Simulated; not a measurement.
# NiPt: magnetic order against temperature

NiPt in the tetragonal space group P4/mmm; a = 2.710 Å and c = 3.578 Å. Classical Heisenberg spins (800 of them), simulated by Monte Carlo with exchange couplings computed with PBEsol.

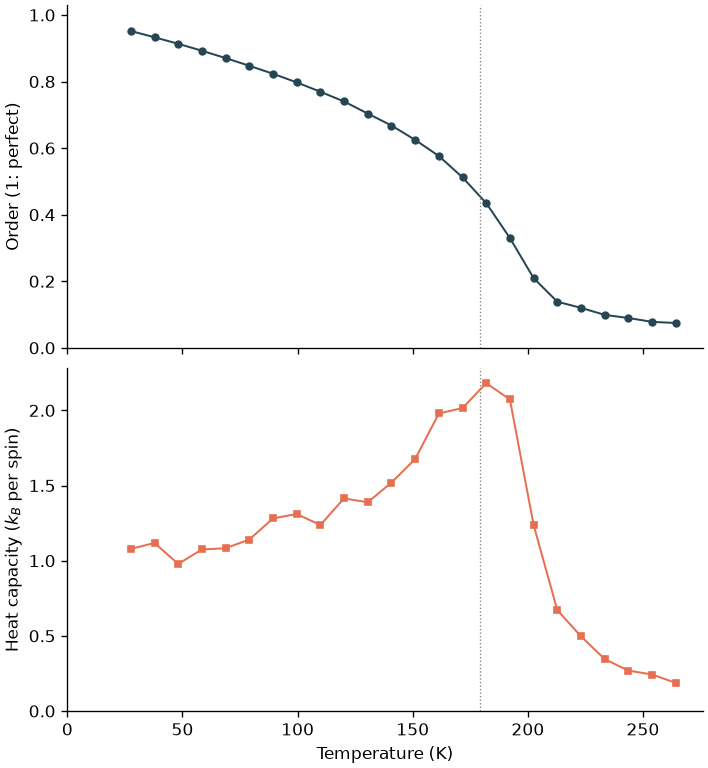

The heat capacity peaks near 179 K, where the ferromagnetic order breaks down. Mean-field theory with the same couplings puts the transition at 230 K, about 30 % higher, because it leaves out the fluctuations of neighbouring spins. Couplings and temperature belong to the order that was computed; the real material may order differently. Above the peak a little order remains because the simulated piece of crystal is finite, and the scatter of the points is statistical. Towards low temperature the heat capacity tends to one k_B per spin, not to zero: the spins are classical vectors.

The structure is taken as given: this run doesn't tell whether it is the form that the compound takes at room conditions.

Measured cost: 5.2 min on 4 threads of Arm Neoverse V2, shared host (SCF, exchange couplings and bands, from a saved state, PBEsol, spin-polarised, NiPt, 2 atoms, k-mesh 14×14×12, cutoff 420 eV). The earlier runs whose files it reads are not counted.
